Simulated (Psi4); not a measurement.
# LiCl (SMILES [Li][Cl]): a chain of runs

We compute a geometry optimisation (r2SCAN/6-31G*), then vibrational wavenumbers, then a single-point energy (CCSD(T)/cc-pVDZ) of LiCl. 

The calculation is run with Psi4 1.11.

**Experimental background.**

From Huber and Herzberg, Constants of Diatomic Molecules, for the gas: bond length 2.02067 Å; harmonic wavenumber 643.31 cm⁻¹.

The runs below are set against these values where they give the same quantity.

## 1. Starting point

LiCl has 2 atoms, charge 0, and is taken as a singlet. SMILES: `[Li][Cl]`. Geometry: a rough force-field guess. The run starts from this shape.

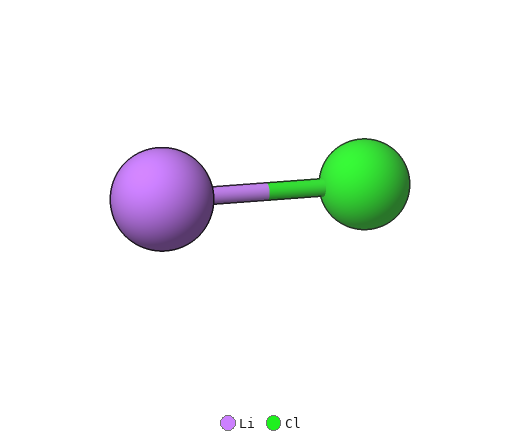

The structure, seen from a chosen angle (lithium purple, chlorine green).

## 2. A structure relaxation at r2SCAN/6-31G(d) (density fitting, Cartesian functions) (run 1)

File input.in:

```
memory 1600 mb

molecule m {
  Li
  Cl 1 2.289382
  symmetry c1
}

set geom_maxiter 60

result = optimize('r2scan/6-31G*')
```

On the command line:

```sh
$ psi4 -n 1 input.in input.out
```

input.out:

```text
[...]
  Running in c1 symmetry.
[...]
  Nuclear repulsion =   11.788350630943199
[...]
  Multiplicity = 1
[...]
  Nalpha       = 10
  Nbeta        = 10
[...]
    Number of basis functions: 34
[...]
   @DF-RKS iter   1:  -467.65181734138525   -2.15627e-01   1.00326e-02 ADIIS/DIIS
[...]
   @DF-RKS iter   5:  -467.73911325899161   -3.24007e-12   1.75153e-09 DIIS
[...]
    Orbital Energies [Eh]
    ---------------------
    Doubly Occupied:
       1A   -101.103308     2A     -9.265631     3A     -7.005742
       4A     -7.004549     5A     -7.004549     6A     -1.972111
       7A     -0.668006     8A     -0.242617     9A     -0.219058
      10A     -0.219058
[...]
  @DF-RKS Final Energy:  -467.73911325899161
   => Energetics <=
    Nuclear Repulsion Energy =             13.0648112457467320
    One-Electron Energy =                -673.0534402264355549
    Two-Electron Energy =                 222.4035828978473148
    DFT Exchange-Correlation Energy =     -30.1540671761500008
    Empirical Dispersion Energy =           0.0000000000000000
    VV10 Nonlocal Energy =                  0.0000000000000000
    Total Energy =                       -467.7391132589916083
[...]
 Multipole Moments:
 ------------------------------------------------------------------------------------
     Multipole            Electronic (a.u.)      Nuclear  (a.u.)        Total (a.u.)
 ------------------------------------------------------------------------------------
 L = 1.  Multiply by 2.5417464519 to convert [e a0] to [Debye]
 Dipole X            :         -0.0000000            0.0000000           -0.0000000
 Dipole Y            :          0.0000000            0.0000000            0.0000000
 Dipole Z            :         -4.1982367            1.3356576           -2.8625791
 Magnitude           :                                                    2.8625791
[...]
  -Total Gradient:
     Atom            X                  Y                   Z
    ------   -----------------  -----------------  -----------------
       1        0.000000000000     0.000000000000    -0.000107650682
       2       -0.000000000000    -0.000000000000    -0.000123775605
[...]
    Final optimized geometry and variables:
    Molecular point group: c1
    Full point group: C_inf_v
    Geometry (in Angstrom), charge = 0, multiplicity = 1:
    LI
    CL            1    2.065704
    Psi4 run time: 0:00:09.15
[...]
```

The script printed:

```text
Optimizer: Optimization complete!
```

It took 10 s on 1 thread of Intel Xeon 6975P-C (Granite Rapids), shared host; peak memory 0.32 GiB.

Step by step:

| step | energy from the first frame kept (eV) | largest force (eV/Å) |
| --- | --- | --- |
| 0 | 0.0000 | 1.2400 |
| 1 | -0.1382 | 0.5576 |
| 2 | -0.1544 | 0.3401 |
| 3 | -0.1591 | 0.1529 |
| 4 | -0.1601 | 0.0872 |
| 5 | -0.1604 | 0.0474 |
| 6 | -0.1605 | 0.0124 |
| 7 | -0.1605 | 0.0064 |

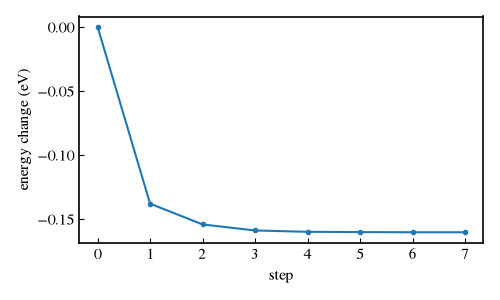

Energy along the run.

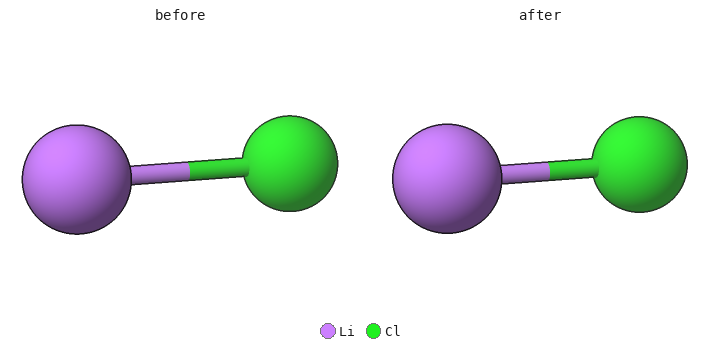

Before and after, at one scale.

After the run. Bond lengths: Li1–Cl2 2.066 Å.

## 3. Vibrational wavenumbers at r2SCAN/6-31G(d) (density fitting, Cartesian functions) (run 2)

File clli.xyz:

```xyz
2
ClLi
Li     0.830524    -0.321463     0.412093
Cl    -0.927784     0.306537    -0.471708
```

File run.py:

```python
import psi4

psi4.set_memory(1600000000)
psi4.set_num_threads(1)
psi4.set_output_file('output.dat', False)

with open('clli.xyz') as f:
    atoms = ''.join(f.readlines()[2:])
molecule = psi4.geometry('0 1\n' + atoms + '')

psi4.set_options({
    't': 298.15,
    'rotational_symmetry_number': 1,
})

e = psi4.frequencies('r2scan/6-31G*')
print(f'total energy {e:.8f} hartree = {e * 27.211386:.5f} eV')
for k, v in sorted(psi4.core.scalar_variables().items()):
    print(f'{k:45s} {v:18.10f}')
```

On the command line:

```sh
$ python run.py
```

output.dat:

```text
[...]
  Running in c2v symmetry.
[...]
  Nuclear repulsion =   13.064810224563850
[...]
  Multiplicity = 1
[...]
  Nalpha       = 10
  Nbeta        = 10
[...]
    Number of basis functions: 34
[...]
   @DF-RKS iter   1:  -467.65725341916254   -2.06443e-01   1.68524e-02 ADIIS/DIIS
[...]
  Running in cs symmetry.
[...]
   @DF-RKS iter   8:  -467.73911325948791   -1.14255e-11   3.47118e-09 DIIS
[...]
    Orbital Energies [Eh]
    ---------------------
    Doubly Occupied:
       1Ap  -101.103308     2Ap    -9.265631     3Ap    -7.005742
       1App   -7.004549     4Ap    -7.004549     5Ap    -1.972111
       6Ap    -0.668006     7Ap    -0.242617     2App   -0.219058
       8Ap    -0.219058
[...]
  @DF-RKS Final Energy:  -467.73911325948791
   => Energetics <=
    Nuclear Repulsion Energy =             13.0648083905594241
    One-Electron Energy =                -673.0534351204674977
    Two-Electron Energy =                 222.4035806162429196
    DFT Exchange-Correlation Energy =     -30.1540671458227614
    Empirical Dispersion Energy =           0.0000000000000000
    VV10 Nonlocal Energy =                  0.0000000000000000
    Total Energy =                       -467.7391132594879082
[...]
 Multipole Moments:
 ------------------------------------------------------------------------------------
     Multipole            Electronic (a.u.)      Nuclear  (a.u.)        Total (a.u.)
 ------------------------------------------------------------------------------------
 L = 1.  Multiply by 2.5417464519 to convert [e a0] to [Debye]
 Dipole X            :          0.0000000            0.0000000            0.0000000
 Dipole Y            :         -0.0022245            0.0007077           -0.0015168
 Dipole Z            :          4.1982371           -1.3356577            2.8625794
 Magnitude           :                                                    2.8625798
[...]
  -Total Gradient:
     Atom            X                  Y                   Z
    ------   -----------------  -----------------  -----------------
       1        0.000000000000    -0.000000057124     0.000107810000
       2        0.000000000000    -0.000000065501     0.000123617586
[...]
  ==> Harmonic Vibrational Analysis <==
[...]
  Freq [cm^-1]                 625.9065
[...]
  IR activ [km/mol]            114.5682
[...]
  Total E_0, Enthalpy at 0 [K]                                                         -467.73768734 [Eh]
[...]
  Total H, Enthalpy at  298.15 [K]                                                     -467.73423645 [Eh]
[...]
  Total G, Gibbs energy at  298.15 [K]                                                 -467.75842199 [Eh]
[...]
```

On the terminal:

```text
total energy -467.73911326 hartree = -12727.82956 eV
CURRENT ENERGY                                   -467.7391132591
CURRENT REFERENCE ENERGY                         -467.7391132591
DD SOLVATION ENERGY                                 0.0000000000
DFT FUNCTIONAL TOTAL ENERGY                      -467.7391132591
DFT TOTAL ENERGY                                 -467.7391132591
DFT VV10 ENERGY                                     0.0000000000
DFT XC ENERGY                                     -30.1540671833
ENTHALPY                                         -467.7342364453
ENTHALPY CORRECTION                                 0.0048768138
FINDIF NUMBER                                       5.0000000000
GIBBS FREE ENERGY                                -467.7584219899
GIBBS FREE ENERGY CORRECTION                       -0.0193087308
GRID ELECTRONS ALPHA                               10.0000015073
GRID ELECTRONS BETA                                10.0000015073
GRID ELECTRONS TOTAL                               20.0000030145
NUCLEAR REPULSION ENERGY                           13.0648102246
ONE-ELECTRON ENERGY                              -673.0534386250
PCM POLARIZATION ENERGY                             0.0000000000
PE ENERGY                                           0.0000000000
SCF ITERATION ENERGY                             -467.7391132591
SCF ITERATIONS                                      8.0000000000
SCF TOTAL ENERGY                                 -467.7391132591
THERMAL ENERGY                                   -467.7351806299
THERMAL ENERGY CORRECTION                           0.0039326292
TWO-ELECTRON ENERGY                               222.4035823247
ZERO K ENTHALPY                                  -467.7376873392
ZPVE                                                0.0014259198
```

Run time: 9.6 s. Hardware: 1 thread of Intel Xeon 6975P-C (Granite Rapids), shared host; peak memory 0.32 GiB.

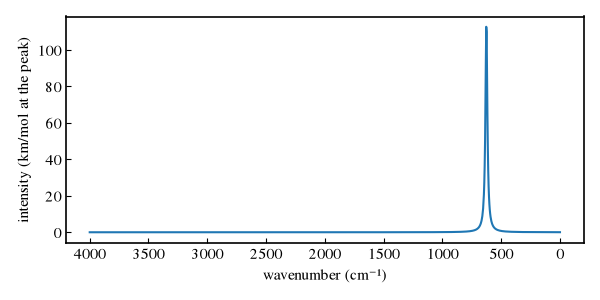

Harmonic infrared spectrum, unscaled, lines broadened by 10 cm⁻¹.

## 4. The energy at CCSD(T)/cc-pVDZ (run 3)

File input.inp:

```
memory 1.6 GB

molecule mol {
  0 1
  Li
  Cl 1 2.065705
}

set scf_type pk
set freeze_core true

energy_value, wavefunction = energy("ccsd(t)/cc-pVDZ", return_wfn=True)
```

On the command line:

```sh
$ psi4 input.inp input.out -n 1
```

input.out:

```text
[...]
  Running in c2v symmetry.
[...]
  Nuclear repulsion =   13.064807290571499
[...]
  Multiplicity = 1
[...]
  Nalpha       = 10
  Nbeta        = 10
[...]
    Number of basis functions: 32
[...]
   @RHF iter   1:  -466.99020792466899   -4.53041e-01   1.28681e-02 ADIIS/DIIS
[...]
   @RHF iter  10:  -467.03312281213169    3.97904e-13   2.18466e-09 DIIS
[...]
    Orbital Energies [Eh]
    ---------------------
    Doubly Occupied:
       1A1  -104.724449     2A1   -10.450466     3A1    -7.916888
       1B1    -7.915940     1B2    -7.915940     4A1    -2.496114
       5A1    -0.968072     6A1    -0.401518     2B2    -0.374793
       2B1    -0.374793
[...]
  @RHF Final Energy:  -467.03312281213169
   => Energetics <=
    Nuclear Repulsion Energy =             13.0648072905714994
    One-Electron Energy =                -673.1179139389661259
    Two-Electron Energy =                 193.0199838362629521
    Total Energy =                       -467.0331228121316940
[...]
 Multipole Moments:
 ------------------------------------------------------------------------------------
     Multipole            Electronic (a.u.)      Nuclear  (a.u.)        Total (a.u.)
 ------------------------------------------------------------------------------------
 L = 1.  Multiply by 2.5417464519 to convert [e a0] to [Debye]
 Dipole X            :          0.0000000            0.0000000            0.0000000
 Dipole Y            :          0.0000000            0.0000000            0.0000000
 Dipole Z            :         -4.2798643            1.3356580           -2.9442064
 Magnitude           :                                                    2.9442064
[...]
      * MP2 total energy                      = -467.176111475385937
[...]
      * CCSD total energy                     = -467.188101547350641
[...]
      * CCSD(T) total energy                  = -467.190488337142142
[...]
```

Wall time 2.5 s (1 thread of Intel Xeon 6975P-C (Granite Rapids), shared host); peak memory 0.29 GiB.

## 5. Summary of results

```
                                                                       quantity             value
                                  run 1, r2SCAN/6-31G*: total energy at the end     -467.73911 Eh
                                            run 1, r2SCAN/6-31G*: dipole moment            7.28 D
                                              run 1, r2SCAN/6-31G*: HOMO energy          -5.96 eV
                                              run 1, r2SCAN/6-31G*: LUMO energy          -1.17 eV
                                            run 1, r2SCAN/6-31G*: HOMO–LUMO gap           4.79 eV
                                              run 1, r2SCAN/6-31G*: bond length           2.066 Å
                                      run 2, r2SCAN/6-31G*: harmonic wavenumber          626 cm⁻¹
                                        run 2, r2SCAN/6-31G*: zero-point energy        3.7 kJ/mol
run 2, r2SCAN/6-31G*: ideal-gas entropy at 298.15 K (symmetry number 1 as used)  50.9 cal/(mol K)
                                           run 3, CCSD(T)/cc-pVDZ: total energy     -467.19049 Eh
                    run 3, CCSD(T)/cc-pVDZ: HOMO energy (Hartree–Fock orbitals)         -10.20 eV
                    run 3, CCSD(T)/cc-pVDZ: LUMO energy (Hartree–Fock orbitals)          -0.30 eV
                  run 3, CCSD(T)/cc-pVDZ: HOMO–LUMO gap (Hartree–Fock orbitals)           9.90 eV
            run 3, CCSD(T)/cc-pVDZ: correlation energy (6 core orbitals frozen)        -157.4 mEh
                                         run 3, CCSD(T)/cc-pVDZ: (T) correction         -2.39 mEh
                                          run 3, CCSD(T)/cc-pVDZ: T1 diagnostic             0.009
```

**Reading.** The optimisation (run 1, r2SCAN/6-31G*) took 8 steps and changed the energy by -0.160 eV. The one mode (run 2, r2SCAN/6-31G*) is real, so the shape is a minimum at this level. At r2SCAN/6-31G*: The measured harmonic wavenumber is 643 cm⁻¹ (Huber and Herzberg, Constants of Diatomic Molecules); the computed value is 17 cm⁻¹ (2.7 %) too low. The triples (run 3, CCSD(T)/cc-pVDZ) make up 1.5 % of the correlation energy.
